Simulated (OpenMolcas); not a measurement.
**Fe³⁺ among point charges: CASSCF and CASPT2 levels and susceptibility**

Aim: the splitting of the states of Fe³⁺ in the field of 2 point charges, its lowest levels with spin-orbit coupling and its magnetic susceptibility.

Program: OpenMolcas 26.06. Level of theory: state-averaged CASSCF and CASPT2, spin-orbit coupling by RASSI with atomic mean-field integrals. These are calculated values, not measurements, unless marked.

### 1 The system

| Property | Result |
| --- | --- |
| Species | Fe³⁺ (iron, Z = 26, 23 electrons) |
| Basis | ANO-RCC-VDZP [5s4p2d1f], 34 functions |
| Scalar Hamiltonian | DKH2, point nucleus |
| Inactive shells | 1s 2s 2p 3s 3p |
| Active space | 5 electrons in 5 orbitals (3d) |
| Some configurations of this space | 3d5 |
| Orbitals | optimised for each spin and parity, averaged over all roots |

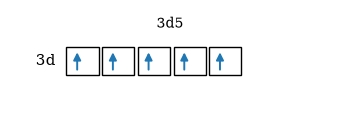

Outer shells as boxes.

The ion sits among 2 point charges of -3 e arranged as a linear pair (D∞h), 2.23 Å from the ion.

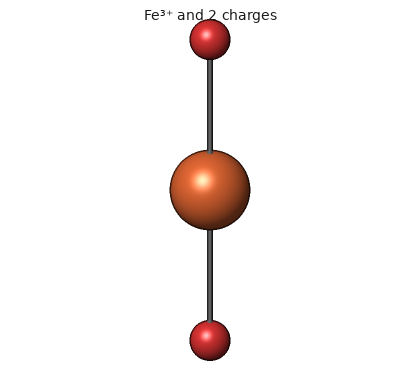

The ion and the point charges (red).

The work runs as a chain of OpenMolcas steps in one folder; each step below is one input file. Labels, J, g values, rates, χT and fits are worked out afterwards by a script from the matrices that RASSI stores. The input lists half of the charges; inversion (Group=XYZ) makes the rest.

### 2 One- and two-electron integrals

a.inp reads:

```
&GATEWAY
Coord
1

Fe 0.0 0.0 0.0
Basis=ANO-RCC-VDZP
Group=XYZ
NoMove
AngMom=0.0 0.0 0.0
AMFI
XField
1 Angstrom 0
0.000000 0.000000 2.230000 -3.000000
&SEWARD
```

On the command line:

```console
> OMP_NUM_THREADS=1 MOLCAS_MEM=1689 MOLCAS_PROJECT=a pymolcas a.inp > a.log
```

The program printed:

```text
Basis set label: FE.ANO-RCC...5S4P2D1F.

      Electronic valence basis set:
      ------------------
      Associated Effective Charge  26.000000 au
      Associated Actual Charge     26.000000 au
      Nuclear Model: Point charge

      Shell  nPrim  nBasis  Cartesian Spherical Contaminant
         s      21       5        X
         p      15       4        X
         d      10       2                 X
         f       6       1                 X
                  Relativistic Douglas-Kroll-Hess integrals:
                    - DKH order of Hamiltonian: 2
                    - DKH order of Properties : 0
                  Atomic mean-field integrals
```

### 3 CASSCF: sextets of even parity, 1 root

a.inp reads:

```
&RASSCF
FileOrb=start.orb
Symmetry=1
Spin=6
nActEl=5 0 0
Inactive=3 6
Ras2=5 0
CIRoot=1 1 1
SDav=1
CIMx=300
Iter=120 100
PrWF=0.3
OrbListing=Nothing
MaxOrb=0
>>> COPY $Project.JobIph JOB001
```

start.orb holds the contracted functions of the basis, ordered by shell, or the orbitals of the step before.

The program printed, cut to the lines that bear on the results:

```text
[...]
      Number of active orbitals                  5
[...]
      Spin quantum number                      2.5
[...]
      Active orbitals                            5   0
[...]
      Number of CSFs                             1
      Number of root(s) required                 1
[...]
      Convergence after 10 iterations
[...]
      Natural orbitals and occupation numbers for root  1
      sym 1:   1.000000   1.000000   1.000000   1.000000   1.000000
::    RASSCF root number  1 Total energy:  -1273.75773977
```

### 4 CASSCF: quartets of even parity, 24 roots

a.inp reads:

```
&RASSCF
FileOrb=start.orb
Symmetry=1
Spin=4
nActEl=5 0 0
Inactive=3 6
Ras2=5 0
CIRoot=24 24 1
SDav=24
CIMx=300
Iter=120 100
PrWF=0.3
OrbListing=Nothing
MaxOrb=0
>>> COPY $Project.JobIph JOB002
```

The program printed, cut to the lines that bear on the results:

```text
[...]
      Number of active orbitals                  5
[...]
      Spin quantum number                      1.5
[...]
      Active orbitals                            5   0
[...]
      Number of CSFs                            24
      Number of root(s) required                24
[...]
      Convergence after  7 iterations
[...]
      Natural orbitals and occupation numbers for root  1
      sym 1:   1.000000   1.000000   0.476771   1.000000   1.523229
      Natural orbitals and occupation numbers for root  2
      sym 1:   1.523229   1.000000   0.476771   1.000000   1.000000
      Natural orbitals and occupation numbers for root  3
      sym 1:   1.280281   0.719719   1.000000   0.719719   1.280281
::    RASSCF root number  1 Total energy:  -1273.60055239
::    RASSCF root number  2 Total energy:  -1273.60055239
::    RASSCF root number  3 Total energy:  -1273.60040226
[...]
::    RASSCF root number 21 Total energy:  -1273.46297647
::    RASSCF root number 22 Total energy:  -1273.46297647
::    RASSCF root number 23 Total energy:  -1273.44849627
::    RASSCF root number 24 Total energy:  -1273.44849627
```

### 5 CASSCF: doublets of even parity, 75 roots

a.inp reads:

```
&RASSCF
FileOrb=start.orb
Symmetry=1
Spin=2
nActEl=5 0 0
Inactive=3 6
Ras2=5 0
CIRoot=75 75 1
SDav=75
CIMx=300
Iter=120 100
PrWF=0.3
OrbListing=Nothing
MaxOrb=0
>>> COPY $Project.JobIph JOB003
```

On the command line:

```console
> OMP_NUM_THREADS=1 MOLCAS_MEM=1689 MOLCAS_PROJECT=a pymolcas a.inp > a.log
```

The program printed, cut to the lines that bear on the results:

```text
[...]
      Number of active orbitals                  5
[...]
      Spin quantum number                      0.5
[...]
      Active orbitals                            5   0
[...]
      Number of CSFs                            75
      Number of root(s) required                75
[...]
      Convergence after  7 iterations
[...]
      Natural orbitals and occupation numbers for root  1
      sym 1:   1.193843   0.869693   0.872930   0.869693   1.193843
      Natural orbitals and occupation numbers for root  2
      sym 1:   1.155893   1.000000   0.688213   1.000000   1.155893
      Natural orbitals and occupation numbers for root  3
      sym 1:   1.155893   1.000000   0.688213   1.000000   1.155893
::    RASSCF root number  1 Total energy:  -1273.52396630
::    RASSCF root number  2 Total energy:  -1273.52356932
::    RASSCF root number  3 Total energy:  -1273.52356932
[...]
::    RASSCF root number 27 Total energy:  -1273.48520586
::    RASSCF root number 28 Total energy:  -1273.48493416
::    RASSCF root number 29 Total energy:  -1273.48493416
::    RASSCF root number 30 Total energy:  -1273.47512208
```

### 6 State interaction with spin-orbit coupling

a.inp reads:

```
&RASSI
NrOfJobIphs=3 1 24 75
1
1 2 3 4 5 6 7 8 9 10 11 12 13 14 15 16 17 18 19 20 21 22 23 24
1 2 3 4 5 6 7 8 9 10 11 12 13 14 15 16 17 18 19 20 21 22 23 24 25 26 27
28 29 30 31 32 33 34 35 36 37 38 39 40 41 42 43 44 45 46 47 48 49 50 51
52 53 54 55 56 57 58 59 60 61 62 63 64 65 66 67 68 69 70 71 72 73 74 75
IphNames
JOB001
JOB002
JOB003
EJob
SpinOrbit
DIPRint=1.0
SOCoupling=1000.0
Subsets=2
Property=9
'ANGMOM' 1 'ANGMOM' 2 'ANGMOM' 3 'MLTPL  1' 1 'MLTPL  1' 2 'MLTPL  1' 3
'AMFI' 1 'AMFI' 2 'AMFI' 3
SOProperty=3
'ANGMOM' 1 'ANGMOM' 2 'ANGMOM' 3
```

The program printed, cut to the lines that bear on the results:

```text
SPIN-FREE ENERGIES:
  (Shifted by EMIN (a.u.) =      -1273.7577397673)
 SF State       Relative EMIN(au)   Rel lowest level(eV)    D:o, cm**(-1)      L_eff
     1             0.0000000000        0.0000000000              0.0000         0.0
     2             0.1571873790        4.2772864819          34498.6421         3.8
     3             0.1571873790        4.2772864819          34498.6421         3.8
     4             0.1573375093        4.2813717356          34531.5918         3.9
     5             0.1573375093        4.2813717356          34531.5918         3.9
     6             0.1668250072        4.5395397066          36613.8570         3.9
     7             0.1668250072        4.5395397066          36613.8570         3.9
     8             0.1670620528        4.5459900469          36665.8825         4.0
     9             0.1670620528        4.5459900469          36665.8825         4.0
    10             0.1709587665        4.6520250281          37521.1123         4.0
[...]
Eigenvalues of complex Hamiltonian:
   -----------------------------------
  (Shifted by EMIN (a.u.) =      -1273.7577397673)
 SO State       Relative EMIN(au)   Rel lowest level(eV)    D:o, cm**(-1)     J-value
     1            -0.0001347461        0.0000000000              0.0000         1.2
     2            -0.0001347461        0.0000000000              0.0000         1.2
     3            -0.0001314154        0.0000906343              0.7310         2.1
     4            -0.0001314154        0.0000906343              0.7310         2.1
     5            -0.0001297532        0.0001358653              1.0958         2.5
     6            -0.0001297532        0.0001358653              1.0958         2.5
     7             0.1556365088        4.2387517846          34187.8388         2.8
     8             0.1556365088        4.2387517846          34187.8388         2.8
     9             0.1561344475        4.2523013865          34297.1237         2.7
    10             0.1561344475        4.2523013865          34297.1237         2.7
    11             0.1566157331        4.2653978346          34402.7536         2.9
[...]
```

These steps: 18 s of run time, 1 thread of AMD EPYC 9R45 (Zen 5), shared host.

Spin-free states, with their symmetry labels:

| state | degeneracy | E (cm-1) | free-ion L (%) |
| --- | --- | --- | --- |
| 6Sigma | 1 | 0 | S (100) |
| 4Delta | 2 | 34499 | G (83) |
| 4Phi | 2 | 34532 | G (91) |
| 4Pi | 2 | 36614 | G (92) |
| 4Gamma | 2 | 36666 | G (100) |
| 4Sigma | 1 | 37521 | G (100) |
| 4Pi | 2 | 37981 | P (55) |
| 4Sigma | 1 | 42460 | P (100) |
| 4Delta | 2 | 43883 | D (79) |
| 4Sigma | 1 | 45549 | D (100) |
| 4Pi | 2 | 49713 | D (50) |
| 2Sigma | 1 | 51307 | I (95) |
| 2Gamma | 2 | 51394 | I (86) |
| 2Pi | 2 | 51395 | I (95) |
| 2Phi | 2 | 51574 | I (92) |
| 2Delta | 2 | 51587 | I (96) |
| 2H | 2 | 51987 | I (94) |
| 2I | 2 | 52867 | I (100) |
| 2Delta | 2 | 57096 | D (58) |
| 2Pi | 2 | 57355 | F (49) |
| 2Phi | 2 | 57524 | F (88) |
| 2Sigma | 1 | 57862 | F (80) |
| 2Sigma | 1 | 59045 | D (92) |
| 2Delta | 2 | 59197 | H (45) |

With spin-orbit coupling:

```json
{"E (cm-1)": "0.0", "Degeneracy": "2", "2S+1": "6", "g": "0.00 0.00 10.01"}
{"E (cm-1)": "0.7", "Degeneracy": "2", "2S+1": "6", "g": "0.00 0.00 6.01"}
{"E (cm-1)": "1.1", "Degeneracy": "2", "2S+1": "6", "g": "2.00 6.01 6.01"}
{"E (cm-1)": "34188", "Degeneracy": "2", "2S+1": "4", "g": "0.00 0.00 9.64"}
{"E (cm-1)": "34297", "Degeneracy": "2", "2S+1": "4", "g": "0.00 0.00 5.46"}
{"E (cm-1)": "34403", "Degeneracy": "2", "2S+1": "4", "g": "0.00 0.00 12.00"}
{"E (cm-1)": "34456", "Degeneracy": "2", "2S+1": "4", "g": "0.00 0.00 1.31"}
{"E (cm-1)": "34542", "Degeneracy": "2", "2S+1": "4", "g": "0.00 0.00 8.36"}
{"E (cm-1)": "34659", "Degeneracy": "2", "2S+1": "4", "g": "0.00 0.00 4.55"}
{"E (cm-1)": "34729", "Degeneracy": "2", "2S+1": "4", "g": "0.00 0.00 2.00"}
{"E (cm-1)": "34752", "Degeneracy": "2", "2S+1": "4", "g": "0.00 0.00 0.70"}
{"E (cm-1)": "36404", "Degeneracy": "2", "2S+1": "4", "g": "0.00 0.00 8.00"}
{"E (cm-1)": "36551", "Degeneracy": "2", "2S+1": "4", "g": "0.00 0.00 4.00"}
{"E (cm-1)": "36654", "Degeneracy": "2", "2S+1": "4", "g": "0.00 0.00 2.01"}
{"E (cm-1)": "36667", "Degeneracy": "2", "2S+1": "4", "g": "0.05 1.15 1.15"}
{"E (cm-1)": "36669", "Degeneracy": "2", "2S+1": "4", "g": "0.00 0.00 14.00"}
{"E (cm-1)": "36678", "Degeneracy": "2", "2S+1": "4", "g": "0.00 0.00 6.01"}
{"E (cm-1)": "36682", "Degeneracy": "2", "2S+1": "4", "g": "0.00 0.00 10.01"}
{"E (cm-1)": "36776", "Degeneracy": "2", "2S+1": "4", "g": "0.79 0.79 3.96"}
{"E (cm-1)": "37486", "Degeneracy": "2", "2S+1": "4", "g": "0.00 0.00 7.98"}
{"E (cm-1)": "37517", "Degeneracy": "2", "2S+1": "4", "g": "2.00 3.58 3.58"}
{"E (cm-1)": "37523", "Degeneracy": "2", "2S+1": "4", "g": "0.00 0.00 5.98"}
{"E (cm-1)": "37781", "Degeneracy": "2", "2S+1": "4", "g": "0.00 0.00 4.00"}
{"E (cm-1)": "38119", "Degeneracy": "2", "2S+1": "4", "g": "0.01 0.16 0.16"}
```

The table of states holds 24 of 58 computed; the rest, higher up, is left out. Principal g values are given for doublets only; a zero marks a field direction without first-order Zeeman splitting.

Powder χT (cm³ K/mol): 4.36 at 2 K, 4.38 at 5 K, 4.38 at 10 K, 4.39 at 20 K, 4.39 at 50 K, 4.39 at 100 K, 4.39 at 150 K, 4.39 at 200 K, 4.39 at 250 K, 4.39 at 300 K.

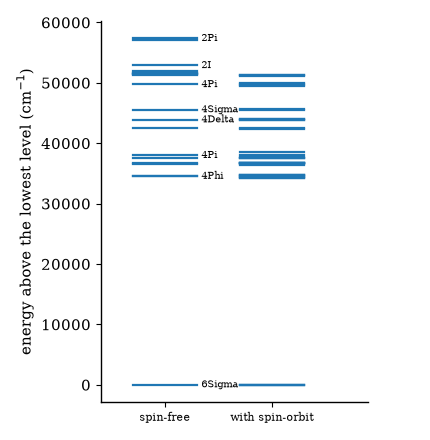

The states in the field without (left) and with (right) spin-orbit coupling.

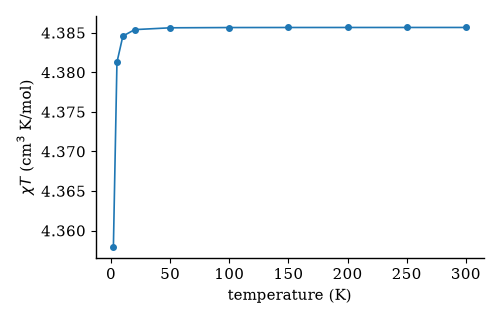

χT against temperature.

Orbitals of the lowest block (energies include the constant potential of the surroundings):

| shell | space | energy (hartree) | mean occupation | ⟨r²⟩ (bohr²) |
| --- | --- | --- | --- | --- |
| 1s | inactive | -263.6016 | 2.000 | 0.00455 |
| 2s | inactive | -32.3877 | 2.000 | 0.0831 |
| 2p | inactive | -27.4560 | 6.000 | 0.0677 |
| 3s | inactive | -4.1859 | 2.000 | 0.753 |
| 3p | inactive | -2.6859 | 6.000 | 0.848 |
| 3d | RAS2 |  | 5.000 | 1.21 |

(Part 1 of 2 ends here.)
